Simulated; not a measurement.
# C₃H₆AuN: one molecule under many settings

How do the results and run time of C₃H₆AuN respond when the settings are drawn wide?

Program: an electronic-structure code, Gaussian basis. Level of theory: the settings change from run to run. These are calculated values, not measurements.

2 further runs of the same task are left out: 2 for a known fault of the program.

### Step 1. The geometry

An earlier PBE0-D4 in a triple-zeta def2 set relaxation fixed the geometry. Au takes a core potential in def2 sets; no spin-orbit term is included.

SMILES `CC#[N+][Au-][CH3]`, 11 atoms, charge 0, spin multiplicity 1.

Atoms are counted from 1 here; the program's logs count them from 0.

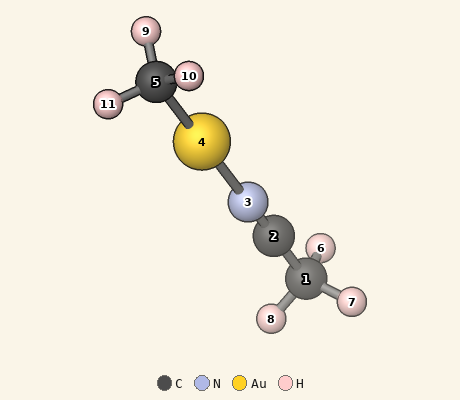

The geometry (carbon dark grey, nitrogen light blue, gold amber, hydrogen pink); atoms are numbered from 1 in the order of the file.

Geometry (Å):

```xyz
11
charge 0, multiplicity 1
C     0.2849   -1.0651    3.0194
C     0.1579   -0.5857    1.6630
N     0.0570   -0.2057    0.5872
Au   -0.1258    0.4726   -1.3382
C    -0.3056    1.1407   -3.2355
H     1.2638   -1.5265    3.1594
H     0.1793   -0.2335    3.7180
H    -0.4907   -1.8044    3.2255
H     0.5278    0.7905   -3.8510
H    -0.3129    2.2340   -3.2619
H    -1.2358    0.7830   -3.6859
```

### Step 2. B2GP-PLYP/def2-TZVPD

Set apart from the defaults: multiplicity 3, the search for lower states set to light.

in.yaml reads:

```yaml
crystal:
  periodic: [false, false, false]
  atoms:
    - {symbol: C, position_ang: [0.284931, -1.065053, 3.019363]}
    - {symbol: C, position_ang: [0.157871, -0.585698, 1.663001]}
    - {symbol: N, position_ang: [0.057011, -0.205675, 0.587209]}
    - {symbol: Au, position_ang: [-0.125765, 0.472573, -1.338239]}
    - {symbol: C, position_ang: [-0.305646, 1.140741, -3.235483]}
    - {symbol: H, position_ang: [1.263807, -1.526514, 3.159409]}
    - {symbol: H, position_ang: [0.179347, -0.233527, 3.718044]}
    - {symbol: H, position_ang: [-0.490708, -1.804391, 3.225521]}
    - {symbol: H, position_ang: [0.527817, 0.790522, -3.850977]}
    - {symbol: H, position_ang: [-0.312871, 2.234031, -3.261929]}
    - {symbol: H, position_ang: [-1.235795, 0.783003, -3.685918]}
basis:
  gaussian: {orbitals: def2-TZVPD}
magnetization: {spin_polarized: true, initial_magnetization: 2}
hamiltonian: {xc: {name: B2GP-PLYP}}
scf: {lower_state_search: light}
output: {forces: true}
```

Launch:

```
> dft run in.yaml --threads 4 --pin off --events-out ev --progress --plain --max-ram 10444MiB
```

Log, shortened:

```text
Functional definition: B2GP-PLYP
  name "B2GP-PLYP"
  cite "Karton, Tarnopolsky, Lamère, Schatz & Martin, J. Phys. Chem. A 112, 12868 (2008) doi:10.1021/jp801805p"
  cite "Becke, Phys. Rev. A 38, 3098 (1988) doi:10.1103/PhysRevA.38.3098"
  cite "Lee, Yang & Parr, Phys. Rev. B 37, 785 (1988) doi:10.1103/PhysRevB.37.785"
[...]
1762 factors; integrals over basis functions are off by at most 1.1e-3 eV
[...]
mean field -8365.04771848 eV, -307.4098336211 hartree, gradient 3.1e-10 eV, S^2 2.017956; 8 other end points of the search recorded, 0 dependent functions left out
4 core orbitals not correlated: weight in the atoms' cores, before any rotation towards them, 1.000 or more for the frozen orbitals, at most 0.000 for the correlated occupied ones
reference -8365.04786920 eV, -307.4098391602 hartree; 22, 20 occupied and 219, 221 virtual orbitals, 1762 factors
second order -35.33350321 eV of doubles, -0.00000000 eV of singles
[...]
Total energy: -8377.76793036 eV, -307.8772927856 hartree
Atom 0 at     0.284931    -1.065053     3.019363 Å, force     0.024707    -0.009585    -0.174130 eV/Å
Atom 1 at     0.157871    -0.585698     1.663001 Å, force     0.136874    -0.731558     2.598634 eV/Å
Atom 2 at     0.057011    -0.205675     0.587209 Å, force    -0.239718     0.925121    -2.689343 eV/Å
Atom 3 at    -0.125765     0.472573    -1.338239 Å, force    -0.003634     0.055236     0.011985 eV/Å
Atom 4 at    -0.305646     1.140741    -3.235483 Å, force    -0.075365     0.133400    -0.992231 eV/Å
Atom 5 at     1.263807    -1.526514     3.159409 Å, force     0.046397    -0.073223     0.199950 eV/Å
Atom 6 at     0.179347    -0.233527     3.718044 Å, force     0.005633    -0.082197    -0.078576 eV/Å
Atom 7 at    -0.490708    -1.804391     3.225521 Å, force     0.021070    -0.013760     0.112996 eV/Å
Atom 8 at     0.527817     0.790522    -3.850977 Å, force     0.018520    -0.051429     0.319334 eV/Å
Atom 9 at    -0.312871     2.234031    -3.261929 Å, force     0.031062    -0.098586     0.368007 eV/Å
Atom 10 at    -1.235795     0.783003    -3.685918 Å, force     0.034453    -0.053418     0.323374 eV/Å
Dipole moment:     0.043557    -0.183552     0.539658 e Å
```

It took 6.1 min on 4 threads of Arm Neoverse V1, shared host; peak memory 1.4 GiB.

Largest force 2.854 eV/Å, dipole 2.75 D, ⟨S²⟩ 2.018.

### Step 3. LC-wPBE/def2-mTZVPP

in.yaml: that of step 2 with these lines changed.

```diff
@@ -15,6 +15,3 @@
 basis:
-  gaussian: {orbitals: def2-TZVPD}
-magnetization: {spin_polarized: true, initial_magnetization: 2}
-hamiltonian: {xc: {name: B2GP-PLYP}}
-scf: {lower_state_search: light}
-output: {forces: true}
+  gaussian: {orbitals: def2-mTZVPP}
+hamiltonian: {xc: {name: LC-wPBE}}
```

Same command.

Log, shortened:

```text
Functional definition: LC-wPBE
  name "LC-wPBE"
  cite "Vydrov & Scuseria, J. Chem. Phys. 125, 234109 (2006) doi:10.1063/1.2409292"
  cite "Heyd & Scuseria, J. Chem. Phys. 120, 7274 (2004) doi:10.1063/1.1668634"
  cite "Ernzerhof & Perdew, J. Chem. Phys. 109, 3313 (1998) doi:10.1063/1.476928"
  cite "Perdew, Burke & Ernzerhof, Phys. Rev. Lett. 77, 3865 (1996) doi:10.1103/PhysRevLett.77.3865"
  parent pbe
[...]
1380 factors; their error is unknown
466 factors; integrals over basis functions are off by at most 2.9e-5 eV
[...]
mean field -8391.27462996 eV, -308.3736548407 hartree, gradient 4.1e-5 eV, S^2 0.000000; 0 other end points of the search recorded, 0 dependent functions left out
reference -8391.27462997 eV, -308.3736548410 hartree; 25, 25 occupied and 122, 122 virtual orbitals, 1380 factors
Total energy: -8391.27462997 eV, -308.3736548410 hartree
```

Wall time 1.6 s (4 threads of Arm Neoverse V1, shared host).

### Step 4. B2GP-PLYP/def2-TZVPP

in.yaml: that of step 3 with these lines changed.

```diff
@@ -15,3 +15,4 @@
 basis:
-  gaussian: {orbitals: def2-mTZVPP}
-hamiltonian: {xc: {name: LC-wPBE}}
+  gaussian: {orbitals: def2-TZVPP}
+hamiltonian: {xc: {name: B2GP-PLYP}}
+output: {forces: true}
```

Same command.

Log, shortened:

```text
Functional definition: B2GP-PLYP
  name "B2GP-PLYP"
  cite "Karton, Tarnopolsky, Lamère, Schatz & Martin, J. Phys. Chem. A 112, 12868 (2008) doi:10.1021/jp801805p"
  cite "Becke, Phys. Rev. A 38, 3098 (1988) doi:10.1103/PhysRevA.38.3098"
  cite "Lee, Yang & Parr, Phys. Rev. B 37, 785 (1988) doi:10.1103/PhysRevB.37.785"
[...]
1615 factors; integrals over basis functions are off by at most 1.2e-3 eV
[...]
mean field -8369.79774848 eV, -307.5843940039 hartree, gradient 6.1e-6 eV, S^2 0.000000; 0 other end points of the search recorded, 0 dependent functions left out
4 core orbitals not correlated: weight in the atoms' cores, before any rotation towards them, 1.000 or more for the frozen orbitals, at most 0.000 for the correlated occupied ones
reference -8369.79788981 eV, -307.5843991978 hartree; 21, 21 occupied and 239, 239 virtual orbitals, 1615 factors
[...]
Atom 1 at     0.157871    -0.585698     1.663001 Å, force     0.038137    -0.142775     0.404714 eV/Å
Atom 2 at     0.057011    -0.205675     0.587209 Å, force    -0.049498     0.179777    -0.510203 eV/Å
Atom 3 at    -0.125765     0.472573    -1.338239 Å, force    -0.013560     0.059412    -0.170345 eV/Å
Atom 4 at    -0.305646     1.140741    -3.235483 Å, force    -0.010583     0.037190    -0.103608 eV/Å
Atom 5 at     1.263807    -1.526514     3.159409 Å, force    -0.162377     0.076282    -0.022217 eV/Å
Atom 6 at     0.179347    -0.233527     3.718044 Å, force     0.018373    -0.137360    -0.115314 eV/Å
Atom 7 at    -0.490708    -1.804391     3.225521 Å, force     0.128738     0.121397    -0.033952 eV/Å
Atom 8 at     0.527817     0.790522    -3.850977 Å, force    -0.123829     0.051170     0.093528 eV/Å
Atom 9 at    -0.312871     2.234031    -3.261929 Å, force     0.001428    -0.160887     0.004037 eV/Å
Atom 10 at    -1.235795     0.783003    -3.685918 Å, force     0.137382     0.051960     0.067012 eV/Å
Dipole moment:     0.147360    -0.551609     1.563764 e Å
```

Run time: 17 s. Hardware: 4 threads of Arm Neoverse V1, shared host; peak memory 0.89 GiB.

Largest force 0.543 eV/Å, dipole 8.00 D.

### Step 5. B3LYP/def2-TZVPP

Set apart from the defaults: unrestricted orbitals.

in.yaml: that of step 4 with these lines changed.

```diff
@@ -16,3 +16,4 @@
   gaussian: {orbitals: def2-TZVPP}
-hamiltonian: {xc: {name: B2GP-PLYP}}
+magnetization: {spin_polarized: true, initial_magnetization: 0}
+hamiltonian: {xc: {name: B3LYP}}
 output: {forces: true}
```

The command is unchanged.

Log, shortened:

```text
Functional definition: B3LYP
  name "B3LYP"
  cite "Stephens, Devlin, Chabalowski & Frisch, J. Phys. Chem. 98, 11623 (1994) doi:10.1021/j100096a001"
  cite "Becke, Phys. Rev. A 38, 3098 (1988) doi:10.1103/PhysRevA.38.3098"
  cite "Lee, Yang & Parr, Phys. Rev. B 37, 785 (1988) doi:10.1103/PhysRevB.37.785"
  cite "Vosko, Wilk & Nusair, Can. J. Phys. 58, 1200 (1980) doi:10.1139/p80-159"
[...]
1430 factors; their error is unknown
[...]
mean field -8396.18745825 eV, -308.5541979506 hartree, gradient 3.6e-5 eV, S^2 0.000000; 0 other end points of the search recorded, 0 dependent functions left out
[...]
reference -8396.18775855 eV, -308.5542089863 hartree; 25, 25 occupied and 239, 239 virtual orbitals, 1430 factors
Total energy: -8396.18775855 eV, -308.5542089863 hartree
Atom 0 at     0.284931    -1.065053     3.019363 Å, force     0.016890    -0.064726     0.184189 eV/Å
Atom 1 at     0.157871    -0.585698     1.663001 Å, force    -0.005259     0.020822    -0.058392 eV/Å
Atom 2 at     0.057011    -0.205675     0.587209 Å, force     0.015567    -0.064398     0.181552 eV/Å
Atom 3 at    -0.125765     0.472573    -1.338239 Å, force     0.000102     0.008964    -0.026768 eV/Å
Atom 4 at    -0.305646     1.140741    -3.235483 Å, force    -0.031706     0.115487    -0.326240 eV/Å
Atom 5 at     1.263807    -1.526514     3.159409 Å, force    -0.047721     0.014076     0.020206 eV/Å
Atom 6 at     0.179347    -0.233527     3.718044 Å, force     0.008725    -0.051410    -0.008855 eV/Å
Atom 7 at    -0.490708    -1.804391     3.225521 Å, force     0.042313     0.027361     0.016072 eV/Å
Atom 8 at     0.527817     0.790522    -3.850977 Å, force    -0.047571     0.023761     0.021290 eV/Å
Atom 9 at    -0.312871     2.234031    -3.261929 Å, force    -0.000661    -0.053811    -0.013235 eV/Å
Atom 10 at    -1.235795     0.783003    -3.685918 Å, force     0.049320     0.023873     0.010182 eV/Å
Dipole moment:     0.143566    -0.537540     1.523809 e Å
```

Wall time 6.5 s (4 threads of Arm Neoverse V1, shared host); peak memory 0.82 GiB.

Largest force 0.348 eV/Å, dipole 7.79 D, ⟨S²⟩ 0.000.

### Step 6. wB97X/def2-mTZVPP

Options: charge +1, multiplicity 2, atoms shaken by 0.03 Å, relativity set to scalar.

in.yaml reads:

```yaml
crystal:
  periodic: [false, false, false]
  atoms:
    - {symbol: C, position_ang: [0.284108, -1.083421, 3.008580]}
    - {symbol: C, position_ang: [0.107736, -0.606218, 1.662485]}
    - {symbol: N, position_ang: [0.056634, -0.187564, 0.527375]}
    - {symbol: Au, position_ang: [-0.122493, 0.434401, -1.352827]}
    - {symbol: C, position_ang: [-0.324079, 1.172542, -3.208753]}
    - {symbol: H, position_ang: [1.289491, -1.489685, 3.169769]}
    - {symbol: H, position_ang: [0.157711, -0.307874, 3.670963]}
    - {symbol: H, position_ang: [-0.482477, -1.817159, 3.247365]}
    - {symbol: H, position_ang: [0.534985, 0.807780, -3.869995]}
    - {symbol: H, position_ang: [-0.335502, 2.197797, -3.302893]}
    - {symbol: H, position_ang: [-1.205292, 0.761053, -3.732779]}
basis:
  gaussian: {orbitals: def2-mTZVPP}
total_charge: 1
magnetization: {spin_polarized: true, initial_magnetization: 1}
hamiltonian: {xc: {name: wB97X}, pseudopotentials: {relativity: scalar}}
```

The command is unchanged.

Log, shortened:

```text
Functional definition: wB97X
  name "wB97X"
  cite "Chai & Head-Gordon, J. Chem. Phys. 128, 084106 (2008) doi:10.1063/1.2834918"
  cite "Becke, J. Chem. Phys. 107, 8554 (1997) doi:10.1063/1.475007"
[...]
  # The coefficients of nought are those of the uniform gas.
[...]
      + exact_x_lr(omega)
[...]
      + integral(e_c_pw_opposite_spin*poly(b97_u_opposite, 1, cos1, cos2, cos3, cos4))
1415 factors; their error is unknown
339 factors; integrals over basis functions are off by at most 1.6e-5 eV
[...]
mean field -8386.45846562 eV, -308.1966640659 hartree, gradient 6.1e-5 eV, S^2 0.753938; 4 other end points of the search recorded, 0 dependent functions left out
reference -8386.45843224 eV, -308.1966628390 hartree; 25, 24 occupied and 122, 123 virtual orbitals, 1415 factors
Total energy: -8386.45843224 eV, -308.1966628390 hartree
Relativity: scalar
```

Wall time 11 s (4 threads of Arm Neoverse V1, shared host); peak memory 0.69 GiB.

⟨S²⟩ 0.754.

### Step 7. r2SCAN0/def2-SVPD

in.yaml reads:

```yaml
crystal:
  periodic: [false, false, false]
  atoms:
    - {symbol: C, position_ang: [0.284931, -1.065053, 3.019363]}
    - {symbol: C, position_ang: [0.157871, -0.585698, 1.663001]}
    - {symbol: N, position_ang: [0.057011, -0.205675, 0.587209]}
    - {symbol: Au, position_ang: [-0.125765, 0.472573, -1.338239]}
    - {symbol: C, position_ang: [-0.305646, 1.140741, -3.235483]}
    - {symbol: H, position_ang: [1.263807, -1.526514, 3.159409]}
    - {symbol: H, position_ang: [0.179347, -0.233527, 3.718044]}
    - {symbol: H, position_ang: [-0.490708, -1.804391, 3.225521]}
    - {symbol: H, position_ang: [0.527817, 0.790522, -3.850977]}
    - {symbol: H, position_ang: [-0.312871, 2.234031, -3.261929]}
    - {symbol: H, position_ang: [-1.235795, 0.783003, -3.685918]}
basis:
  gaussian: {orbitals: def2-SVPD}
hamiltonian: {xc: {name: r2SCAN0}}
output: {forces: true}
```

Launched as before.

Log, shortened:

```text
Functional definition: r2SCAN0
  name "r2SCAN0"
  cite "Bursch, Neugebauer, Ehlert & Grimme, J. Chem. Phys. 156, 134105 (2022) doi:10.1063/5.0086040"
  cite "Furness, Kaplan, Ning, Perdew & Sun, J. Phys. Chem. Lett. 11, 8208 (2020) doi:10.1021/acs.jpclett.0c02405"
  cite "Furness, Kaplan, Ning, Perdew & Sun, J. Phys. Chem. Lett. 11, 9248 (2020) doi:10.1021/acs.jpclett.0c03077"
  parent r2scan
[...]
1440 factors; their error is unknown
[...]
mean field -8385.57726590 eV, -308.1642805734 hartree, gradient 2.3e-5 eV, S^2 0.000000; 0 other end points of the search recorded, 0 dependent functions left out
[...]
reference -8385.57727904 eV, -308.1642810563 hartree; 25, 25 occupied and 138, 138 virtual orbitals, 1440 factors
Total energy: -8385.57727904 eV, -308.1642810563 hartree
Atom 0 at     0.284931    -1.065053     3.019363 Å, force    -0.002842     0.009949    -0.027110 eV/Å
Atom 1 at     0.157871    -0.585698     1.663001 Å, force     0.026326    -0.098116     0.278312 eV/Å
Atom 2 at     0.057011    -0.205675     0.587209 Å, force    -0.011442     0.036316    -0.104026 eV/Å
Atom 3 at    -0.125765     0.472573    -1.338239 Å, force    -0.020422     0.085708    -0.244639 eV/Å
Atom 4 at    -0.305646     1.140741    -3.235483 Å, force     0.017291    -0.066271     0.189372 eV/Å
Atom 5 at     1.263807    -1.526514     3.159409 Å, force     0.077232    -0.035289     0.007610 eV/Å
Atom 6 at     0.179347    -0.233527     3.718044 Å, force    -0.007966     0.068122     0.051557 eV/Å
Atom 7 at    -0.490708    -1.804391     3.225521 Å, force    -0.061905    -0.058298     0.012134 eV/Å
Atom 8 at     0.527817     0.790522    -3.850977 Å, force     0.085897    -0.031630    -0.079514 eV/Å
Atom 9 at    -0.312871     2.234031    -3.261929 Å, force    -0.002037     0.122267    -0.019538 eV/Å
Atom 10 at    -1.235795     0.783003    -3.685918 Å, force    -0.100130    -0.032757    -0.064158 eV/Å
Dipole moment:     0.148332    -0.555355     1.574342 e Å
```

Wall time 4.2 s (4 threads of Arm Neoverse V1, shared host); peak memory 0.42 GiB.

Largest force 0.296 eV/Å, dipole 8.05 D.

### Step 8. The runs in one table

```
               level  charge  multiplicity  geometry  functions  energy (eV)     time
B2GP-PLYP/def2-TZVPD       0             3   relaxed        245    -8377.768  6.1 min
 LC-wPBE/def2-mTZVPP       0             1   relaxed        147    -8391.275    1.6 s
B2GP-PLYP/def2-TZVPP       0             1   relaxed        264    -8384.897     17 s
    B3LYP/def2-TZVPP       0             1   relaxed        264    -8396.188    6.5 s
   wB97X/def2-mTZVPP       1             2    shaken        147    -8386.458     11 s
   r2SCAN0/def2-SVPD       0             1   relaxed        163    -8385.577    4.2 s
```

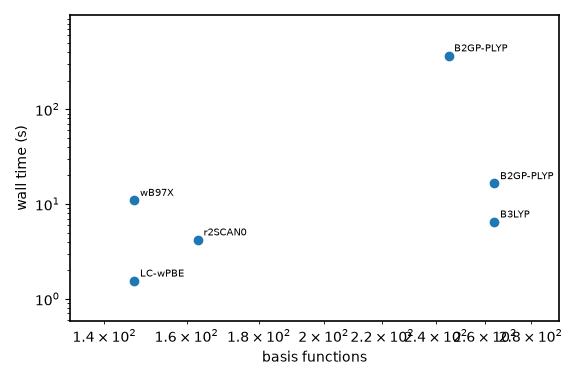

Wall time against the number of basis functions (shared host).

### Step 9. Outcome

| quantity | value |
| --- | --- |
| runs | 6 |
| quickest | LC-wPBE/def2-mTZVPP, 1.6 s |
| slowest | B2GP-PLYP/def2-TZVPD, 6.1 min |
| spread of total energies, same state and geometry | 11.3 eV |
| dipole, same state and geometry | 7.79 to 8.05 D |

In words: Run time spans a factor of 237, from LC-wPBE/def2-mTZVPP to B2GP-PLYP/def2-TZVPD. The jobs differ in tasks and options as well as level. Total energies at one charge and spin differ by 11 eV between levels, so only differences within one level mean anything. At the PBE0-D4/def2-TZVP geometry and in the same state, runs without warnings or point charges leave forces up to 0.54 eV/Å (B2GP-PLYP/def2-TZVPP). At that geometry and state the dipole changes by 3 % between the lowest and highest value.
